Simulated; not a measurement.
# Mer-MoBr3(NCMe)3 (C₆H₉Br₃MoN₃): structure and electronic state

What does mer-MoBr3(NCMe)3 (C₆H₉Br₃MoN₃) look like as a quartet, and where do its frontier electrons sit?

Program: an electronic-structure code, Gaussian basis. Level of theory: UKS PBE0-D4/def2-TZVP. These are calculated values, not measurements.

Plan: a search for the lowest solution at PBE-D4/def2-SVP; a single point at PBE0-D4/def2-TZVP.

2 further runs of the same task are left out: 1 for a known fault of the program, 1 set aside as unsound or not needed.

## 1. The geometry

The geometry is that of the quartet, from an earlier relaxation (PBE-D4/def2-SVP).

22 atoms, charge 0, spin multiplicity 4.

Atoms are counted from 1 here; the program's logs count them from 0.

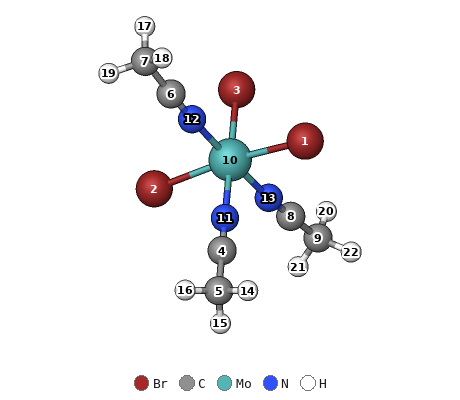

The structure; bromine red, carbon grey, molybdenum teal, nitrogen blue, hydrogen white; atoms are numbered from 1 in the order of the file.

Mo takes a core potential in the def2 sets. No spin-orbit coupling is included.

Bonds by kind at the end (by distance):

| bond | count | shortest (Å) | longest (Å) |
| --- | --- | --- | --- |
| C–C | 3 | 1.448 | 1.449 |
| C–N | 3 | 1.170 | 1.173 |
| Mo–N | 3 | 2.082 | 2.090 |
| Br–Mo | 3 | 2.520 | 2.558 |
| C–H | 9 | 1.109 | 1.109 |

## 2. Searching for the lowest solution, PBE-D4/def2-SVP

start.molden holds the orbitals of an earlier run on this state, given as this run's starting guess.

Contents of in.yaml:

```yaml
crystal:
  periodic: [false, false, false]
  atoms:
    - {symbol: Br, position_ang: [0.674309, -0.018325, 2.544484]}
    - {symbol: Br, position_ang: [0.737371, 0.005424, -2.556711]}
    - {symbol: Br, position_ang: [3.408535, -0.016883, 0.027410]}
    - {symbol: C, position_ang: [-2.373759, 0.013500, -0.031647]}
    - {symbol: C, position_ang: [-3.823077, 0.026384, -0.032343]}
    - {symbol: C, position_ang: [1.066729, 3.237751, 0.020517]}
    - {symbol: C, position_ang: [1.264135, 4.672541, 0.037484]}
    - {symbol: C, position_ang: [1.044336, -3.252837, -0.006705]}
    - {symbol: C, position_ang: [1.233843, -4.688788, 0.000644]}
    - {symbol: Mo, position_ang: [0.889228, -0.006976, -0.004534]}
    - {symbol: N, position_ang: [-1.201074, 0.003987, -0.026296]}
    - {symbol: N, position_ang: [0.944236, 2.074158, 0.008634]}
    - {symbol: N, position_ang: [0.928555, -2.088492, -0.009963]}
    - {symbol: H, position_ang: [-4.214122, 0.068770, 1.004988]}
    - {symbol: H, position_ang: [-4.216419, -0.887933, -0.521911]}
    - {symbol: H, position_ang: [-4.200858, 0.907546, -0.590261]}
    - {symbol: H, position_ang: [2.349190, 4.898505, 0.082703]}
    - {symbol: H, position_ang: [0.772921, 5.123107, 0.923605]}
    - {symbol: H, position_ang: [0.845466, 5.134706, -0.879371]}
    - {symbol: H, position_ang: [2.316747, -4.920982, 0.062887]}
    - {symbol: H, position_ang: [0.828969, -5.140563, -0.927522]}
    - {symbol: H, position_ang: [0.724747, -5.144591, 0.873897]}
basis:
  gaussian: {orbitals: def2-SVP, initial_orbitals: start.molden}
magnetization: {spin_polarized: true, initial_magnetization: 3}
hamiltonian: {xc: pbe, dispersion: d4}
output: {orbitals: {seedname: orbitals}}
```

Started as:

```console
> dft run in.yaml --threads 2 --pin off --events-out ev --progress --plain --max-ram 22528MiB --backend cuda --devices 0, --max-vram 18GiB
```

What it wrote:

```text
Functional definition: PBE
  name "PBE"
  cite "Perdew, Burke & Ernzerhof, Phys. Rev. Lett. 77, 3865 (1996) doi:10.1103/PhysRevLett.77.3865"
  parent pbe
  parameter kappa = 0.804
  parameter beta = 0.06672455060314922
  exchange = pbe_x(kappa = kappa, mu = beta*pi^2/3)
  correlation = pbe_c(beta = beta)
3324 factors; their error is unknown
mean field evaluation 1: about -222760.5851 eV, gradient 1.7e-1 eV
mean field evaluation 2: about -222760.3479 eV, gradient 1.7e-4 eV
mean field evaluation 4: about -222760.3479 eV, gradient 1.6e-5 eV
mean field evaluation 8: about -222751.8489 eV, gradient 4.2e1 eV
mean field evaluation 16: about -222760.5847 eV, gradient 3.4e-1 eV
mean field evaluation 32: about -222760.3479 eV, gradient 4.2e-5 eV
mean field -222760.34791372 eV, -8186.2917934421 hartree, gradient 1.6e-5 eV, S^2 3.765134; 5 other end points of the search recorded, 0 dependent functions left out
reference -222760.34799654 eV, -8186.2917964857 hartree; 94, 91 occupied and 204, 207 virtual orbitals, 3324 factors
Total energy: -222761.19344273 eV, -8186.3228660604 hartree
```

It took 4.8 s on 1 × H100 (card shared with other runs) with 2 threads of AMD EPYC 7R13, shared host; peak host memory 1 GiB.

Report: HOMO -3.59 eV, LUMO -3.23 eV (over both spins); ⟨S²⟩ 3.765 (pure: 3.75).

## 3. Single point, PBE0-D4/def2-TZVP

Edit in.yaml of step 2 so:

```diff
@@ -26,5 +26,6 @@
 basis:
-  gaussian: {orbitals: def2-SVP, initial_orbitals: start.molden}
+  gaussian: {orbitals: def2-TZVP, fitting: {mean_field: def2-universal-jkfit}, initial_orbitals: start.molden}
 magnetization: {spin_polarized: true, initial_magnetization: 3}
-hamiltonian: {xc: pbe, dispersion: d4}
+hamiltonian: {xc: pbe0, dispersion: d4}
+scf: {omitted_lower_state_checks: [starts]}
 output: {orbitals: {seedname: orbitals}}
```

Launched as before.

What it wrote, shortened:

```text
Functional definition: PBE0
  name "PBE0"
  cite "Adamo & Barone, J. Chem. Phys. 110, 6158 (1999) doi:10.1063/1.478522"
  cite "Perdew, Burke & Ernzerhof, Phys. Rev. Lett. 77, 3865 (1996) doi:10.1103/PhysRevLett.77.3865"
  parent pbe
[...]
1896 factors; integrals over basis functions are off by at most 1.2e0 eV
[...]
mean field -222804.94780460 eV, -8187.9308092012 hartree, gradient 2.1e-5 eV, S^2 3.776548; 0 other end points of the search recorded, 0 dependent functions left out
reference -222804.94786004 eV, -8187.9308112386 hartree; 94, 91 occupied and 423, 426 virtual orbitals, 1896 factors
Total energy: -222805.69480824 eV, -8187.9582610787 hartree
Checks for a lower state left out: starts
```

Run time: 4.1 s. Hardware: 1 × H100 (card shared with other runs) with 2 threads of AMD EPYC 7R13, shared host; peak host memory 1.1 GiB.

From the report: HOMO -5.09 eV, LUMO -2.33 eV (over both spins); ⟨S²⟩ 3.777 (pure: 3.75).

Mulliken charges, from this run's orbitals:

Br1 -0.45; Br2 -0.45; Br3 -0.42; C4 -0.05; C5 -0.27; C6 -0.03; C7 -0.27; C8 -0.03; C9 -0.27; Mo10 0.27; N11 0.03; N12 0.13; N13 0.13; H14 0.18; H15 0.18; H16 0.18; H17 0.19; H18 0.18; H19 0.18; H20 0.19; H21 0.18; H22 0.18

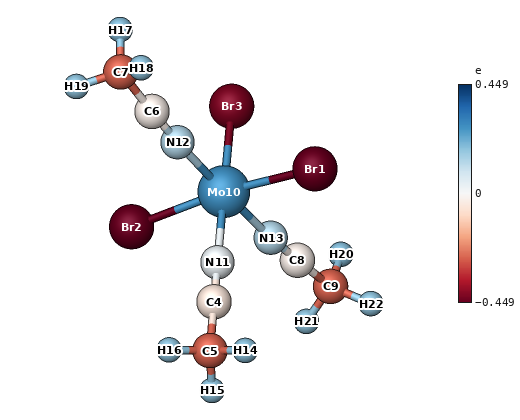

Mulliken charges, from this run's orbitals, as colours on the atoms.

Mulliken spin populations:

Br1 0.07; Br2 0.07; Br3 0.08; C4 0.19; C5 -0.01; C6 0.16; C7 -0.01; C8 0.16; C9 -0.01; Mo10 2.67; N11 -0.12; N12 -0.15; N13 -0.15; H14 0.01; H15 0.01; H16 0.01; H17 0.01; H18 0.01; H19 0.01; H20 0.01; H21 0.01; H22 0.01

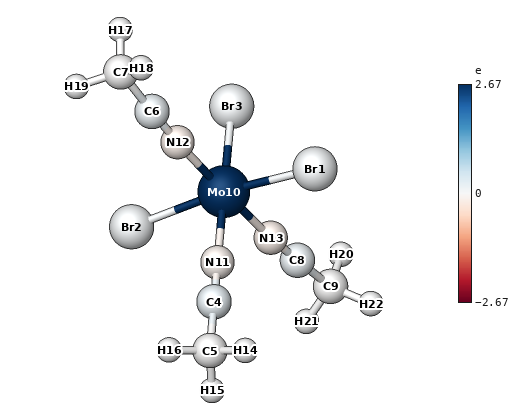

Mulliken spin populations, as colours on the atoms.

Largest Mayer bond orders: C4–N11 2.71; C6–N12 2.69; C8–N13 2.69; Br2–Mo10 1.06; Br1–Mo10 1.05; Br3–Mo10 1.04; C4–C5 1.00; C6–C7 1.00; C8–C9 1.00; C5–H14 0.94.

## 4. What came out

| quantity | value |
| --- | --- |
| point group | C1 |
| near neighbours of the metal | Br 2.56, Br 2.56, Br 2.52, N 2.09, N 2.08, N 2.08 Å |
| HOMO, LUMO at PBE0-D4/def2-TZVP (over both spins) | -5.09, -2.33 eV |
| ⟨S²⟩ | 3.777 |
| charge on the metal (Mulliken, PBE0-D4/def2-TZVP) | +0.27 e |
| spin on the metal (Mulliken) | 2.67 |

In words: The metal has 6 near neighbours by the distance rule, from 2.08 to 2.56 Å. Of 3 unpaired electrons, 2.67 sit on the metal by Mulliken's count: the rest is spread on the ligands. No usable vibrations, so a minimum isn't proven. Whether this spin is the lowest isn't tested here. The point group is read from a loosely relaxed geometry; soft torsions can leave it below the true symmetry.
